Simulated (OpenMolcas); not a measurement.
# RbBr: single-point calculation

RbBr, SMILES [Br][Rb], computed with B2PLYP/def2-TZVP, RKS (OpenMolcas 26.06).

A bond length was changed on purpose from its optimised value.

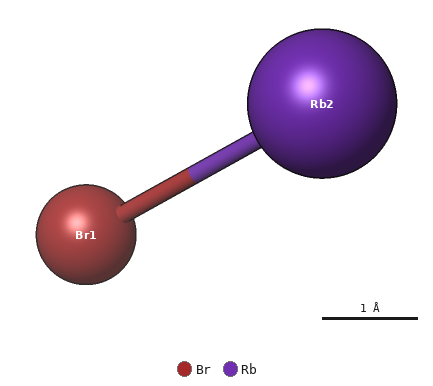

*The structure as given in the input (ball-and-stick view, seen at an oblique angle; atoms are numbered from 1 in the order of the input). Sticks mark near contacts.*

Bond lengths as drawn: Br–Rb 3.39 Å.

**Results in brief**

| quantity | value |
| --- | --- |
| outcome | converged |
| total energy | −2597.862306 hartree |
| SCF energy | −2597.752120 hartree |
| correlation energy | −0.408098 hartree |
| basis functions | 81 |
| HOMO | −6.22 eV |
| LUMO | −1.29 eV |
| dipole moment | 13.39 debye |
| hardware | 1 thread of Arm Neoverse V1, 24 GiB of memory available, shared host |
| wall time | 8.1 s |
| peak memory | 0.45 GiB |

**Notes**

Also noted for this run: the program prints the second-order term unscaled; the energy takes 0.27 of it.

**Input file**
```
&gateway
baslib=$CurrDir
coord
2
angstrom
Br       0.000000       0.000000      -0.441756
Rb       0.000000       0.000000       2.944744
basis=def2-TZVP
group=NoSym
&seward
gridinput
Grid=UltraFine
End of Grid
&scf
ksdft=B2PLYP_SCF
thresholds=1e-10 1e-07 1e-07 1e-05
prorbitals=1 1
&mbpt2
frozen=9
```

Launched with:
```bash
export MOLCAS_MEM=1860
pymolcas run.inp > run.log
```

**Output**
```
--- Start Module: gateway ---

                                              &GATEWAY

                       available to each process: 1.9 GB of memory, 1 thread

 Basis Set     1 Label: BR.DEF2-TZVP
 Basis set is read from library:.
 basistype.tbl is not found

 Basis Set     2 Label: RB.DEF2-TZVP
 Basis set is read from library:.
 basistype.tbl is not found

++    Symmetry information:
      ---------------------

                    Character Table for C1

                             E
                    a        1  x, y, xy, Rz, z, xz, Ry, yz, Rx, I
--

++    Basis set information:
      ----------------------

      Basis set label: BR.DEF2-TZVP.........

      Electronic valence basis set:
      ------------------
      Associated Effective Charge  35.000000 au
      Associated Actual Charge     35.000000 au
      Nuclear Model: Point charge

      Shell  nPrim  nBasis  Cartesian Spherical Contaminant
         s      17       6        X
         p      13       5        X
         d       8       4                 X
         f       1       1                 X

      Basis set label: RB.DEF2-TZVP....ECP.....

      Electronic valence basis set:
      ------------------
      Associated Effective Charge   9.000000 au
      Associated Actual Charge     37.000000 au
      Nuclear Model: Point charge

      Shell  nPrim  nBasis  Cartesian Spherical Contaminant
         s       7       6        X
         p       7       4        X
         d       3       3                 X

      Pseudo Potential specification:
      =======================================

      Number of Core Electrons:  28

      Potential  nTerms
           H       1
         s-H       3
         p-H       3
         d-H       3

      Effective Core Potential specification:
      =======================================
--

++    Molecular structure info:
      -------------------------

                    ************************************************
                    **** Cartesian Coordinates / bohr, angstrom ****
                    ************************************************

     Center  Label                x              y              z                     x              y              z
        1      BR1              0.000000       0.000000      -0.834798              0.000000       0.000000      -0.441756
        2      RB2              0.000000       0.000000       5.564760              0.000000       0.000000       2.944744
--

            Nuclear Potential Energy             49.22215306 au

--- Stop Module: gateway /rc=_RC_ALL_IS_WELL_ ---

--- Start Module: seward ---

                                              &SEWARD

                       available to each process: 1.9 GB of memory, 1 thread

               SEWARD will generate:
                  Multipole Moment integrals up to order  2
                  Kinetic Energy integrals
                  Nuclear Attraction integrals (point charge)
                  One-Electron Hamiltonian integrals modified with ECP contributions
                  Velocity integrals
                  Pseudo Potential integrals
                  Orbital angular momentum around (  0.0000   0.0000   2.4820 )
                  Velocity quadrupole around (  0.0000   0.0000   2.4820 )
                  Two-Electron Repulsion integrals

                   Integrals are discarded if absolute value <: 1.00E-14
                   Integral cutoff threshold is set to       <: 1.00E-16

            Nuclear Potential Energy             49.22215306 au

      Basis set specifications :
      Symmetry species         a
      Basis functions           81

--- Stop Module: seward /rc=_RC_ALL_IS_WELL_ ---
--- Module seward spent 1 second ---

--- Start Module: scf ---

                                                &SCF

                       available to each process: 1.9 GB of memory, 1 thread

 ###############################################################################
 ###     Minimized-density-differences option turned off!                    ###
 ###############################################################################
++    Input section:
      --------------

      Header of the integral files:

      Cartesian coordinates in angstrom:
      -----------------------------------------------------
      No.  Label        X            Y            Z
      -----------------------------------------------------
       1   BR1        0.00000000   0.00000000  -0.44175600
       2   RB2        0.00000000   0.00000000   2.94474400
      -----------------------------------------------------
      Nuclear repulsion energy =   49.22215306
--

++    Orbital specifications:
      -----------------------

      Symmetry species               1
                                     a
      Frozen orbitals                0
      Occupied orbitals             22
      Secondary orbitals            59
      Deleted orbitals               0
      Total number of orbitals      81
      Number of basis functions     81
--

      Molecular charge                           0.000

      Numerical integration parameters
      --------------------------------
      Radial quadrature type:                         MHL
      Size of radial grid:                            99
      Lebedev angular grid:                           41
      Angular grid pruned with the crowding factor:  1.00E+10
                                 and fading factor:  1.00E+01
      Screening threshold for integral computation:   1.00E-11
      Radial quadrature accuracy:                     1.00E-25
      Maximum batch size:                             128
      AO values are stored on disk
      The same grid will be used for all iterations.

      DFT functional specifications
      -----------------------------
      Using Libxc version: 6.2.2
      Please cite the following reference:
      S. Lehtola, C. Steigemann, M. J.T. Oliveira, and M. A.L. Marques.,  SoftwareX 7, 1–5 (2018) doi:10.1016/j.softx.2017.11.002

      * Becke 88
        - A. D. Becke.,  Phys. Rev. A 38, 3098 (1988) doi:10.1103/PhysRevA.38.3098
      * Lee, Yang & Parr
        - C. Lee, W. Yang, and R. G. Parr.,  Phys. Rev. B 37, 785 (1988) doi:10.1103/PhysRevB.37.785
        - B. Miehlich, A. Savin, H. Stoll, and H. Preuss.,  Chem. Phys. Lett. 157, 200 (1989) doi:10.1016/0009-2614(89)87234-3

++    Optimization specifications:
      ----------------------------

      SCF Algorithm: Conventional
      D(i)-D(i-1) density differences are used
      Number of density matrices in core                 5
      Maximum number of NDDO SCF iterations            400
      Maximum number of HF SCF iterations              400
      Threshold for SCF energy change             1.00E-10
      Threshold for density matrix                1.00E-07
      Threshold for Fock matrix                   1.00E-07
      Threshold for linear dependence             1.00E-09
      Threshold at which DIIS is turned on        1.50E-01
      Maximum depth in the DIIS procedure                5
      Maximum depth in the BFGS Hessian update          30
      Threshold at which QNR/C2DIIS is turned on  7.50E-02
      Threshold for Norm(delta) (QNR/C2DIIS)      1.00E-05
      All orbitals punched on: SCFORB
--

      Input vectors read from INPORB
      Orbital file label: *Guess orbitals

++ Convergence information
                                   B2PLYP_SCF iterations: Energy and convergence statistics

Iter     Tot. B2PLYP_SCF One-elec.       Two-elec.     Energy      Max Dij or  Max Fij      DNorm      TNorm      AccCon     Time
         Energy          Energy          Energy        Change      Delta Norm                                                in Sec.

 The total and one-electron energies are shifted by a value of      2000. a.u.

   1  -595.290873015 -1777.979495348  1133.466469277   0.00E+00    4.06E-01*   4.35E+00*    1.15E+01   3.58E+02   None         1.
   2  -597.703287230 -1761.537099749  1114.611659464  -2.41E+00*   2.13E-01*   7.42E-02*    2.94E+00   3.55E+02   EDIIS        0.
   3  -597.720404827 -1777.984039177  1131.041481295  -1.71E-02*   2.73E-02*   3.60E-02*    1.06E+00   3.57E+02   EDIIS        0.
   4  -597.751605724 -1769.651435084  1122.677676305  -3.12E-02*   7.61E-03*   5.79E-03*    1.56E-01   3.56E+02   c2DIIS       0.
   5  -597.752104435 -1770.493960786  1123.519703296  -4.99E-04*   5.27E-03*   8.71E-04*    3.67E-02   3.56E+02   QNRc2DIIS    0.
   6  -597.752112459 -1770.709951948  1123.735686433  -8.02E-06*   1.69E-03*   7.55E-04*    2.16E-02   3.56E+02   QNRc2DIIS    0.
   7  -597.752119665 -1770.606116585  1123.631843865  -7.21E-06*   3.83E-04*   1.57E-04*    7.04E-03   3.56E+02   QNRc2DIIS    0.
   8  -597.752119746 -1770.613358587  1123.639085786  -8.08E-08*   1.09E-04*   1.16E-04*    1.60E-03   3.56E+02   QNRc2DIIS    0.
   9  -597.752119778 -1770.610461365  1123.636188532  -3.24E-08*   1.75E-05*   3.97E-06*    5.29E-04   3.56E+02   QNRc2DIIS    0.
  10  -597.752119778 -1770.610651241  1123.636378408  -2.04E-10*   5.92E-06    1.99E-06*    7.43E-05   3.56E+02   QNRc2DIIS    0.
  11  -597.752119778 -1770.610580829  1123.636307996  -6.82E-11    2.02E-06    4.51E-07*    2.11E-05   3.56E+02   QNRc2DIIS    0.
  12  -597.752119778 -1770.610593321  1123.636320488  -6.37E-12    9.23E-08    3.34E-08     8.17E-06   3.56E+02   QNRc2DIIS    0.

       Convergence after  12 Iterations
--

 *****************************************************************************************************************************
 *                                             SCF/KS-DFT Program, Final results                                             *
 *                                                       Final Results                                                       *
 *****************************************************************************************************************************

::    Total KS-DFT energy                           -2597.7521197783
      One-electron energy                           -3770.6105933210
      Two-electron energy                            1123.6363204875
      Nuclear repulsion energy                         49.2221530552
      Kinetic energy (interpolated)                  2578.9726477861
      Virial theorem                                    1.0072817647
      Total spin, S(S+1)                                0.0000000000
      Total spin, S                                     0.0000000000
      Max non-diagonal density matrix element           0.0000000616
      Max non-diagonal Fock matrix element              0.0000000026

      All orbitals with orbital energies smaller than  E(LUMO)+0.5 are printed

++    Molecular orbitals:
      -------------------

      Title: RKS-DFT orbitals

      Molecular orbitals for symmetry species 1: a

          Orbital            1         2         3         4         5         6         7         8         9        10
          Energy         -485.7091  -63.4614  -57.0836  -57.0833  -57.0833   -9.0225   -6.7562   -6.7554   -6.7554   -2.7164
          Occ. No.          2.0000    2.0000    2.0000    2.0000    2.0000    2.0000    2.0000    2.0000    2.0000    2.0000

          Orbital           11        12        13        14        15        16        17        18        19        20
          Energy           -2.7161   -2.7161   -2.7153   -2.7153   -1.4329   -0.7454   -0.7454   -0.7423   -0.7104   -0.2381
          Occ. No.          2.0000    2.0000    2.0000    2.0000    2.0000    2.0000    2.0000    2.0000    2.0000    2.0000

          Orbital           21        22        23        24        25        26        27        28        29        30
          Energy           -0.2284   -0.2284   -0.0473   -0.0028   -0.0028    0.0065    0.0240    0.0240    0.0317    0.0379
          Occ. No.          2.0000    2.0000    0.0000    0.0000    0.0000    0.0000    0.0000    0.0000    0.0000    0.0000

          Orbital           31        32        33        34        35        36        37        38        39        40
          Energy            0.0379    0.0506    0.0673    0.0673    0.0781    0.0789    0.0789    0.1024    0.1024    0.1645
          Occ. No.          0.0000    0.0000    0.0000    0.0000    0.0000    0.0000    0.0000    0.0000    0.0000    0.0000

          Orbital           41        42        43        44        45        46        47        48
          Energy            0.3327    0.3591    0.3591    0.3634    0.3634    0.4248    0.4248    0.4303
          Occ. No.          0.0000    0.0000    0.0000    0.0000    0.0000    0.0000    0.0000    0.0000

--

++    Molecular charges:
      ------------------

      Mulliken charges per centre and basis function type
      ---------------------------------------------------

                BR1     RB2
      1s       7.9653  2.0730
      2px      5.9522  2.0159
      2pz      5.8923  2.0334
      2py      5.9522  2.0159
      3d2+     2.0000 -0.0000
      3d1+     2.0011  0.0307
      3d0      2.0023  0.0338
      3d1-     2.0011  0.0307
      3d2-     2.0000 -0.0000
      4f3+     0.0000  0.0000
      4f2+     0.0000  0.0000
      4f1+     0.0000  0.0000
      4f0      0.0000  0.0000
      4f1-     0.0000  0.0000
      4f2-     0.0000  0.0000
      4f3-     0.0000  0.0000
      Total   35.7666  8.2334

      N-E     -0.7666  0.7666

      Total electronic charge=   44.000000

      Total            charge=   -0.000000
--

++    Molecular properties:
      ---------------------

      Charge (e):
                      =   -0.0000
      Dipole Moment (debye):
      Origin of the operator (angstrom)=    0.0000    0.0000    1.3134
                   X=  3.8135E-15               Y=  2.7228E-15               Z=  1.3394E+01           Total=  1.3394E+01
      Quadrupole Moment (debye*angstrom):
      Origin of the operator (angstrom)=    0.0000    0.0000    1.3134
                  XX= -3.4945E+01              XY=  1.2480E-14              XZ=  1.5298E-15              YY= -3.4945E+01
                  YZ= -1.4349E-15              ZZ= -3.2985E+01
      In traceless form (debye*angstrom)
                  XX= -9.8012E-01              XY=  1.8719E-14              XZ=  2.2946E-15              YY= -9.8012E-01
                  YZ= -2.1523E-15              ZZ=  1.9602E+00
--

--- Stop Module: scf /rc=_RC_ALL_IS_WELL_ ---
--- Module scf spent 5 seconds ---

--- Start Module: mbpt2 ---

                                               &MBPT2

                       available to each process: 1.9 GB of memory, 1 thread

 ###############################################################################
 ###    WARNING: MP2 implementation intended for RHF references only         ###
 ###############################################################################
MBPT2 WARNING: Reference function according to RunFile:KS-DFT
I'll assume you know what you're doing and continue

WARNING!
Default frozen orbitals as non valence orbitals is overwritten by user input.
Default values:  14

      Cartesian coordinates in angstrom:
      -----------------------------------------------------
      No.  Label        X            Y            Z
      -----------------------------------------------------
       1   BR1        0.00000000   0.00000000  -0.44175600
       2   RB2        0.00000000   0.00000000   2.94474400
      -----------------------------------------------------
      Nuclear repulsion energy =   49.22215306

      Contents of RUNFILE file:
      -------------------------

      Symmetry species                           1
                                                 a
      Number of basis functions                 81
      Frozen occupied orbitals                   9
      Active occupied orbitals                  13
      Active external orbitals                  59
      Deleted external orbitals                  0

      Reference numbers of frozen occupied orbitals according to the original input sequence
      symmetry species 1                        1  2  3  4  5  6  7  8  9

      Energies of the active occupied orbitals

      symmetry species 1                    -2.716432     -2.716137     -2.716137     -2.715301     -2.715300
                                            -1.432870     -0.745382     -0.745382     -0.742260     -0.710423
                                            -0.238123     -0.228409     -0.228409

      Energies of the active external orbitals

      symmetry species 1                    -0.047324     -0.002785     -0.002785      0.006520      0.023999
                                             0.024004      0.031735      0.037879      0.037879      0.050584
                                             0.067252      0.067252      0.078149      0.078867      0.078868
                                             0.102378      0.102378      0.164466      0.332724      0.359104
                                             0.359104      0.363427      0.363427      0.424762      0.424762
                                             0.430294      0.479582      0.479582      0.491062      0.498460
                                             0.498460      0.587352      0.587352      0.651536      0.780828
                                             0.914456      1.561184      1.561184      1.578253      1.578253
                                             1.632766      1.766734      1.766734      1.768857      1.768857
                                             1.772417      1.772417      1.790946      1.854050      1.854050
                                             1.891431      4.291669      4.291676      4.309508      4.309508
                                             4.353505      7.522366     12.903964     38.766347

      ********************************************************************************************************
      *                                               Results                                                *
      ********************************************************************************************************

 Conventional algorithm used...

       SCF energy                           =    -2597.7521197783 a.u.
       Second-order correlation energy      =       -0.4080981829 a.u.

       Total energy                         =    -2598.1602179612 a.u.
       Reference weight ( Cref**2 )         =        0.86512

::    Total MBPT2 energy                            -2598.1602179612

       Zeroth-order energy (E0)             =    -1487.4994125919 a.u.

       Shanks-type energy S1(E)             =    -2598.1603680219 a.u.

       Data processing and timing information:

       Section                                              time(sec)
                                                          CPU  Elapsed

      Input data processing                              0.03      0.03
      Transformation of integrals                        0.10      0.13
      MBPT2 calculations (BJAI)                          0.00      0.00
      Total MBPT2 calculations                           0.13      0.16

--- Stop Module: mbpt2 /rc=_RC_ALL_IS_WELL_ ---

.##################.
.# Happy landing! #.
.##################.

    Timing: Wall=7.81 User=6.33 System=1.47
```

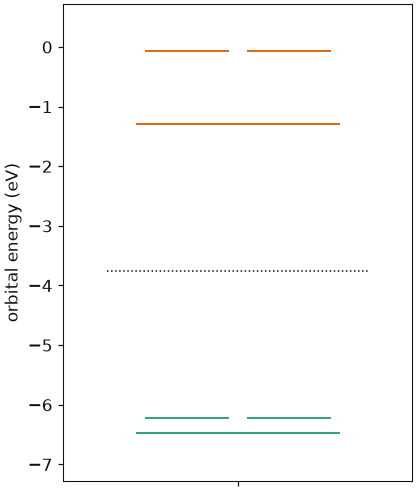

*Orbital energies near the frontier; the dotted line parts filled from empty levels, and levels within 0.02 eV of each other stand side by side.*

Highest filled −6.22 eV, lowest empty −1.29 eV, 4.93 eV apart.

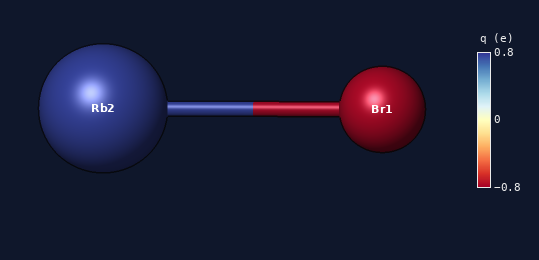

*Mulliken charges, as the colour of each atom (ball-and-stick view, seen on its broad side; atoms are numbered from 1 in the order of the input).*

By element: Br −0.77 and Rb +0.77 e.
